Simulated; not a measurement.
# Valence spectra of GaP from ultraviolet to X-rays

GaP in the cubic space group F4̄3m; a = 5.451 Å. Calculated with the PBEsol functional (a plane-wave cutoff of 420 eV and 10 × 10 × 10 k-points); the density of states was taken on 16 × 16 × 16 k-points. Each shell's density of states is weighted with its atomic cross section and its angular factor (unpolarised light, analyser at 45°) and broadened (Gaussian of 0.3 eV, Lorentzian of 0.2 eV).

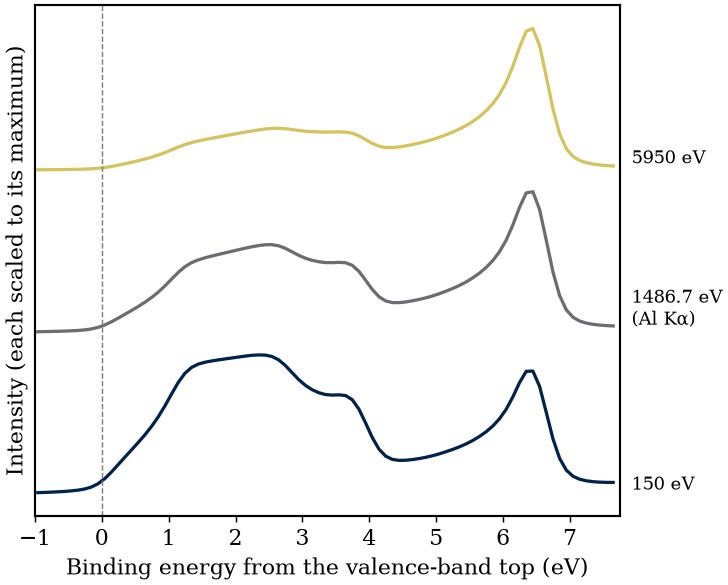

Shares of the plotted intensity:

```
    photon energy  P 3p (%)  Ga 4s (%)  Ga 4p (%)  Ga 3d (%)
           150 eV        69          6          4         16
1486.7 eV (Al Kα)        38         26         19          7
          5950 eV        14         54         17          1
```

The strongest peak in the plot lies at 2.3 eV for 150 eV photons and at 6.4 eV for 1486.7 eV photons. Ga 4s gives 6 % of the plotted intensity at 150 eV and 54 % at 5950 eV. Other strong lines lie outside the plot: P 3s at 10.1 eV (with 1486.7 and 5950 eV photons) and Ga 3d at 14.5 eV. Measured levels of such inner shells lie deeper.

Kohn–Sham levels stand in for ionisation energies here, which is an approximation.

Run time: 7.5 s on 2 threads of Arm Neoverse V2, shared host (SCF, bands and DOS, PBEsol, GaP, 2 atoms, k-mesh 10×10×10, cutoff 420 eV, dense mesh 16×16×16).
